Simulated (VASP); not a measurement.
**How U changes VZn2N3**

What does DFT+U do to VZn2N3? The start is a computed cell from the Materials Project.

Method: LDA, spin-polarised from a ferromagnetic start; plane waves and PAW (Zn, V, N), in the first sound run; inputs show where later runs differ, in VASP 6.6.1.

### Step 1. Starting point

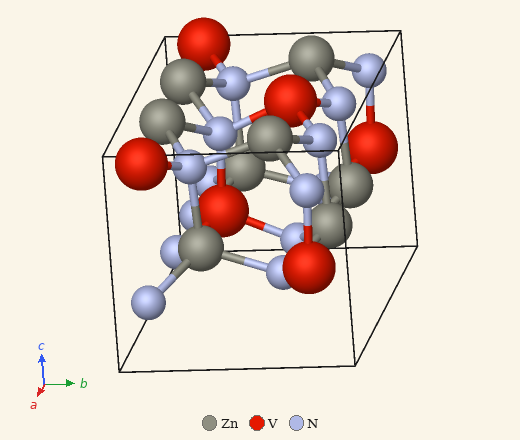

Start, viewed slightly off an axis; zinc grey, vanadium red, nitrogen light blue. This picture shows the conventional cell, with its axes. Some periodic images of atoms are drawn too.

As a file:

```xyz
12
Lattice="4.7488 -2.7811 0.0000 4.7488 2.7811 0.0000 0.0000 0.0000 5.2398" Properties=species:S:1:pos:R:3 pbc="T T T"
Zn    6.3317    0.9106    2.7609
Zn    3.1659    0.9106    2.7609
Zn    3.1659   -0.9106    0.1410
Zn    6.3317   -0.9106    0.1410
V     4.7488    1.8784    0.2006
V     4.7488   -1.8784    2.8205
N     4.7488    1.9663    3.5706
N     4.7488   -1.9663    0.9507
N     6.1986    1.0047    0.7390
N     3.2991    1.0047    0.7390
N     3.2991   -1.0047    3.3588
N     6.1986   -1.0047    3.3588
```

### Step 2. Series over U, start order fm, U 0

U penalises partly filled orbitals; repeating the run over U shows how far moments and gap depend on it.

INCAR

```
SYSTEM = VZn2N3
PREC = Normal
ENCUT = 480
EDIFF = 1E-06
NELM = 150
ISMEAR = 0
SIGMA = 0.05
LREAL = .FALSE.
ALGO = Normal
GGA = CA
NBANDS = 62
ISPIN = 2
MAGMOM = 0 0 0 0 2 2 0 0 0 0 0 0
LMAXMIX = 4
LORBIT = 11
LWAVE = .FALSE.
LCHARG = .FALSE.
KPAR = 2
AMIX = 0.2
BMIX = 1E-04
AMIX_MAG = 0.8
BMIX_MAG = 1E-04
NEDOS = 1200
LASPH = .TRUE.
```

POSCAR

```
VZn2N3
1.0
    4.7488431601     -2.7810502962      0.0000000000
    4.7488431601      2.7810502962      0.0000000000
    0.0000000000      0.0000000000      5.2397680700
Zn V N
4 2 6
Direct
    0.5029536200      0.8303699400      0.5269185700
    0.1696300600      0.4970463800      0.5269185700
    0.4970463800      0.1696300600      0.0269185700
    0.8303699400      0.5029536200      0.0269185700
    0.1622946700      0.8377053300      0.0382914800
    0.8377053300      0.1622946700      0.5382914800
    0.1464801500      0.8535198500      0.6814383100
    0.8535198500      0.1464801500      0.1814383100
    0.4720064600      0.8332727800      0.1410275400
    0.1667272200      0.5279935400      0.1410275400
    0.5279935400      0.1667272200      0.6410275400
    0.8332727800      0.4720064600      0.6410275400
```

KPOINTS

```
Automatic mesh
0
Gamma
4 4 3
0 0 0
```

PAW data sets: Zn, V and N (LDA family, release 64).

On the command line:

```
> mpirun -np 2 vasp_std
```

What it wrote:

```text
[banner, memory and clock lines left out]
running    2 mpi-ranks, on    1 nodes
 distrk:  each k-point on    1 cores,    2 groups
 distr:  one band on    1 cores,    1 groups

 POSCAR found type information on POSCAR ZnV N
 POSCAR found :  3 types and      12 ions
 LDA part: xc-table for (Slater(with rela. corr.)+CA(PZ))
 , standard interpolation
 POSCAR, INCAR and KPOINTS ok, starting setup
 FFT: planning ... GRIDC
 FFT: planning ... GRID_SOFT
 FFT: planning ... GRID
 WAVECAR not read
 entering main loop
       N       E                     dE             d eps       ncg     rms          rms(c)
DAV:   1     0.874982817828E+03    0.87498E+03   -0.35263E+04  3472   0.185E+03
DAV:   2     0.980279886982E+02   -0.77695E+03   -0.70514E+03  3472   0.449E+02
DAV:   3    -0.881072753817E+02   -0.18614E+03   -0.17170E+03  3832   0.200E+02
DAV:   4    -0.109240129574E+03   -0.21133E+02   -0.20691E+02  4936   0.713E+01
DAV:   5    -0.109973217331E+03   -0.73309E+00   -0.72928E+00  4896   0.149E+01    0.582E+01
DAV:   6    -0.895719129073E+02    0.20401E+02   -0.31160E+01  6376   0.684E+01    0.181E+01
DAV:   7    -0.882915929204E+02    0.12803E+01   -0.11459E+01  6818   0.549E+01    0.217E+01
DAV:   8    -0.878128046561E+02    0.47879E+00   -0.64325E+00  5656   0.172E+01    0.116E+01
DAV:   9    -0.882646859716E+02   -0.45188E+00   -0.37660E+00  5574   0.233E+01    0.102E+01
DAV:  10    -0.875334954596E+02    0.73119E+00   -0.92526E-01  5144   0.121E+01    0.241E+00
DAV:  11    -0.874718494359E+02    0.61646E-01   -0.18458E-01  5696   0.451E+00    0.825E-01
DAV:  12    -0.874685603778E+02    0.32891E-02   -0.54410E-02  4688   0.135E+00    0.326E-01
DAV:  13    -0.874684701859E+02    0.90192E-04   -0.44066E-03  5194   0.401E-01    0.154E-01
DAV:  14    -0.874683327062E+02    0.13748E-03   -0.90266E-04  5320   0.416E-01    0.781E-02
DAV:  15    -0.874683135111E+02    0.19195E-04   -0.23096E-04  4128   0.153E-01    0.414E-02
DAV:  16    -0.874683206224E+02   -0.71113E-05   -0.55375E-05  5448   0.539E-02    0.286E-02
DAV:  17    -0.874683166605E+02    0.39619E-05   -0.26746E-05  5176   0.318E-02    0.211E-02
DAV:  18    -0.874683152155E+02    0.14450E-05   -0.14337E-05  3832   0.461E-02    0.414E-03
DAV:  19    -0.874683152195E+02   -0.40309E-08   -0.87419E-07  2228   0.660E-03
   1 F= -.87468315E+02 E0= -.87468315E+02  d E =-.115270E-11  mag=    -0.0001
```

It took 2.9 min on 2 MPI ranks of Intel Xeon Platinum 8488C (Sapphire Rapids), shared host; peak memory 0.52 GiB.

Lines that name or quote the potential files are left out of all logs, and their timing lines are given in words.

OUTCAR, selected parts (step 2):

```text
ion  position               nearest neighbor table
   1  0.503  0.830  0.527-  12 2.01  11 2.01   9 2.03   7 2.07
   2  0.170  0.497  0.527-  11 2.01  12 2.01  10 2.03   7 2.07
   3  0.497  0.170  0.027-  10 2.01   9 2.01  11 2.03   8 2.07
   4  0.830  0.503  0.027-   9 2.01  10 2.01  12 2.03   8 2.07
   5  0.162  0.838  0.038-   9 1.78  10 1.78   7 1.87   8 1.87
   6  0.838  0.162  0.538-  11 1.78  12 1.78   8 1.87   7 1.87
   7  0.146  0.854  0.681-   5 1.87   6 1.87   1 2.07   2 2.07
   8  0.854  0.146  0.181-   6 1.87   5 1.87   3 2.07   4 2.07
   9  0.472  0.833  0.141-   5 1.78   4 2.01   3 2.01   1 2.03
  10  0.167  0.528  0.141-   5 1.78   3 2.01   4 2.01   2 2.03
  11  0.528  0.167  0.641-   6 1.78   2 2.01   1 2.01   3 2.03
  12  0.833  0.472  0.641-   6 1.78   1 2.01   2 2.01   4 2.03

  LATTYP: Found a base centered orthorhombic cell.
 ALAT       =     5.5621005924
 B/A-ratio  =     1.7075718359
 C/A-ratio  =     0.9420484191

 Subroutine GETGRP returns: Found  4 space group operations
 (whereof  2 operations were pure point group operations)

The static configuration has the point symmetry C_1h.
 The point group associated with its full space group is C_2v.

 Found     14 irreducible k-points:

   k-points           NKPTS =     14   k-points in BZ     NKDIM =     14   number of bands    NBANDS=     62

   dimension x,y,z NGX =    30 NGY =   30 NGZ =   28
   dimension x,y,z NGXF=    60 NGYF=   60 NGZF=   56

   ENCUT  =  480.0 eV  35.28 Ry    5.94 a.u.   9.83  9.83  9.36*2*pi/ulx,y,z

   NELECT =      88.0000    total number of electrons

 k-points in reciprocal lattice and weights: Automatic mesh
   0.00000000  0.00000000  0.00000000       0.021
   0.25000000 -0.00000000  0.00000000       0.083
   0.50000000 -0.00000000  0.00000000       0.042
   0.25000000  0.25000000  0.00000000       0.042
   0.50000000  0.25000000  0.00000000       0.083
  -0.25000000  0.25000000  0.00000000       0.042
   0.50000000  0.50000000  0.00000000       0.021
   0.00000000  0.00000000  0.33333333       0.042
   0.25000000 -0.00000000  0.33333333       0.167
[...]
-0.25000000  0.25000000  0.33333333       0.083
   0.50000000  0.50000000  0.33333333       0.042

 average (electrostatic) potential at core
       1 -36.2163       2 -36.2163       3 -36.2163       4 -36.2163       5 -43.5434
       6 -43.5434       7 -64.7536       8 -64.7536       9 -64.5659      10 -64.5659
      11 -64.5659      12 -64.5659

 E-fermi :   2.7701

 spin component 1
 k-point     1 :       0.0000    0.0000    0.0000
  band No.  band energies     occupation
    ...
     40       1.0255      1.00000
     41       1.0802      1.00000
     42       1.5396      1.00000
     43       1.5426      1.00000
     44       1.6833      1.00000
     45       4.1571      0.00000
     46       4.4797      0.00000
     47       4.6764      0.00000
     48       5.1319      0.00000
     49       5.5728      0.00000
    ...

 k-point     2 :       0.2500   -0.0000    0.0000
  band No.  band energies     occupation
    ...
     40       0.8653      1.00000
     41       1.2593      1.00000
     42       1.3582      1.00000
     43       1.7010      1.00000
     44       2.0519      1.00000
     45       4.2223      0.00000
     46       4.4388      0.00000
     47       4.5471      0.00000
     48       5.4786      0.00000
     49       5.7509      0.00000
    ...

 k-point     3 :       0.5000   -0.0000    0.0000
  band No.  band energies     occupation
    ...
     40       1.0691      1.00000
     41       1.4040      1.00000
     42       1.4433      1.00000
     43       1.8635      1.00000
     44       2.2722      1.00000
     45       4.1002      0.00000
     46       4.3925      0.00000
     47       4.4829      0.00000
     48       5.5354      0.00000
     49       5.6448      0.00000
    ...

 k-point     4 :       0.2500    0.2500    0.0000
  band No.  band energies     occupation
    ...
     40       1.0187      1.00000
     41       1.3543      1.00000
     42       1.4370      1.00000
     43       1.7574      1.00000
     44       1.9778      1.00000
     45       4.0152      0.00000
     46       4.3917      0.00000
     47       4.9860      0.00000
     48       5.4870      0.00000
     49       5.5547      0.00000
    ...

 k-point     5 :       0.5000    0.2500    0.0000
  band No.  band energies     occupation
    ...
     40       1.1494      1.00000
     41       1.4247      1.00000
     42       1.5612      1.00000
     43       1.6654      1.00000
     44       2.3757      1.00000
     45       4.0694      0.00000
     46       4.3657      0.00000
     47       4.7302      0.00000
     48       5.5462      0.00000
     49       5.6136      0.00000
    ...

 k-point     6 :      -0.2500    0.2500    0.0000
  band No.  band energies     occupation
    ...
     40       1.3066      1.00000
     41       1.3500      1.00000
     42       1.5282      1.00000
     43       1.5299      1.00000
     44       2.5424      1.00000
     45       4.2254      0.00000
     46       4.2983      0.00000
     47       4.3990      0.00000
     48       5.6606      0.00000
     49       5.7429      0.00000
    ...

  Total       -5.6766093     -6.1762882     -6.0086944      0.0000000      0.0000000      0.0000000
  in kB      -65.7144465    -71.4989071    -69.5587825      0.0000000      0.0000000      0.0000000
  external PRESSURE =     -68.9240454 kB  Pullay stress =       0.0000000 kB

  energy-cutoff  :      480.00
  volume of cell :      138.40
      direct lattice vectors                 reciprocal lattice vectors
     4.748843160 -2.781050296  0.000000000     0.105288800 -0.179788190  0.000000000
     4.748843160  2.781050296  0.000000000     0.105288800  0.179788190  0.000000000
     0.000000000  0.000000000  5.239768070     0.000000000  0.000000000  0.190848142

 POSITION                                       TOTAL-FORCE (eV/Angst)
 -----------------------------------------------------------------------------------
      6.33174      0.91056      2.76093        -0.002521      0.013236     -0.006978
      3.16594      0.91056      2.76093         0.002521      0.013236     -0.006978
      3.16594     -0.91056      0.14105         0.002521     -0.013236     -0.006978
      6.33174     -0.91056      0.14105        -0.002521     -0.013236     -0.006978
      4.74884      1.87835      0.20064         0.000000      0.180781     -0.083211
      4.74884     -1.87835      2.82052         0.000000     -0.180781     -0.083211
      4.74884      1.96631      3.57058         0.000000     -0.036792      0.017164
      4.74884     -1.96631      0.95069         0.000000      0.036792      0.017164
      6.19857      1.00470      0.73895         0.122845     -0.089654      0.040002
      3.29912      1.00470      0.73895        -0.122845     -0.089654      0.040002
      3.29912     -1.00470      3.35884        -0.122845      0.089654      0.040002
      6.19857     -1.00470      3.35884         0.122845      0.089654      0.040002
 -----------------------------------------------------------------------------------
    total drift:                                0.000012     -0.000000     -0.002522

  FREE ENERGIE OF THE ION-ELECTRON SYSTEM (eV)
  ---------------------------------------------------
  free  energy   TOTEN  =       -87.4683152195 eV

  energy  without entropy=      -87.4683152195  energy(sigma->0) =      -87.46831522

 total charge
# of ion       s       p       d       tot
------------------------------------------
    1        0.516   0.534   9.842  10.891
    2        0.516   0.534   9.842  10.891
    3        0.516   0.534   9.842  10.891
    4        0.516   0.534   9.842  10.891
    5        0.707   1.065   3.968   5.739
    6        0.707   1.065   3.968   5.739
    7        1.244   2.438   0.000   3.681
    8        1.244   2.438   0.000   3.681
    9        1.240   2.426   0.000   3.666
   10        1.240   2.426   0.000   3.666
   11        1.240   2.426   0.000   3.666
   12        1.240   2.426   0.000   3.666
--------------------------------------------------
tot         10.925  18.844  47.302  77.071

 magnetization (x)
# of ion       s       p       d       tot
------------------------------------------
    1       -0.000  -0.000  -0.000  -0.000
    2       -0.000  -0.000  -0.000  -0.000
    3       -0.000  -0.000  -0.000  -0.000
    4       -0.000  -0.000  -0.000  -0.000
    5       -0.000  -0.000   0.000   0.000
    6       -0.000  -0.000   0.000   0.000
    7       -0.000   0.000   0.000   0.000
    8       -0.000   0.000   0.000   0.000
    9       -0.000   0.000   0.000   0.000
   10       -0.000   0.000   0.000   0.000
   11       -0.000   0.000   0.000   0.000
   12       -0.000   0.000   0.000   0.000
--------------------------------------------------
tot         -0.000  -0.000   0.000   0.000

[... 6 further parts left out ...]
```

The gap is read on the k-mesh alone, so it is an upper bound where the band edges lie off the mesh. The data set V keeps the semicore shell frozen, which is cheaper and a little less accurate.

A gap read on the k-mesh alone can miss the band edges.

This step gave:

| Quantity | Value |
| --- | --- |
| electronic cycles | 19 |
| electrons | 88 |
| free energy (TOTEN) | -87.4683 eV |
| Fermi energy | 2.770 eV |
| metallic | no |
| gap on the k-mesh | 1.153 eV |
| least direct gap on the k-mesh | 1.287 eV |

The spin moment in the PAW sphere vanishes on all atoms.

Force by atom:

```tsv
atom	x (eV/Å)	y (eV/Å)	z (eV/Å)	size
Zn1	-0.003	0.013	-0.007	0.015
Zn2	0.003	0.013	-0.007	0.015
Zn3	0.003	-0.013	-0.007	0.015
Zn4	-0.003	-0.013	-0.007	0.015
V5	0.000	0.181	-0.083	0.199
V6	0.000	-0.181	-0.083	0.199
N7	0.000	-0.037	0.017	0.041
N8	0.000	0.037	0.017	0.041
N9	0.123	-0.090	0.040	0.157
N10	-0.123	-0.090	0.040	0.157
N11	-0.123	0.090	0.040	0.157
N12	0.123	0.090	0.040	0.157
```

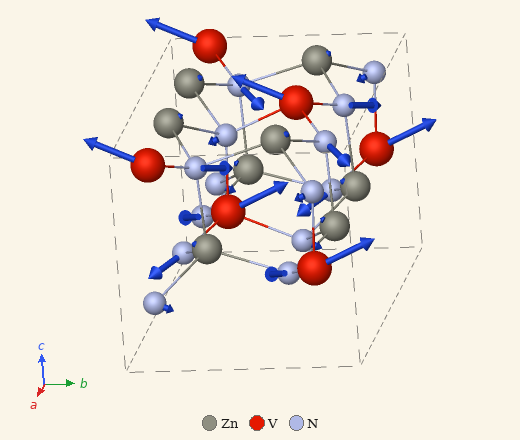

Force as arrows, the longest 0.199 eV/Å. Some periodic images of atoms are drawn too.

Energy at zero smearing: -87.46832 eV.

(Part 1 of 4 ends here.)

[Lines on the potential files, build, host, timing and source positions are cut from VASP's logs without a mark.]

[Logs are printed without paths, hosts, clocks, repeated set-up lines and the standing remarks that a program may print on its own settings, such as how far it seeks lower states.]

[Hosts, paths, dates, database ids (printed as entryN), source tags and the programs' standing remarks are cut or masked in the printed files.]

[Runs that stopped without an error message from VASP are left out.]

[In band tables of VASP the shares of atoms and orbitals are scaled to a sum of 1 inside the atoms' spheres.]
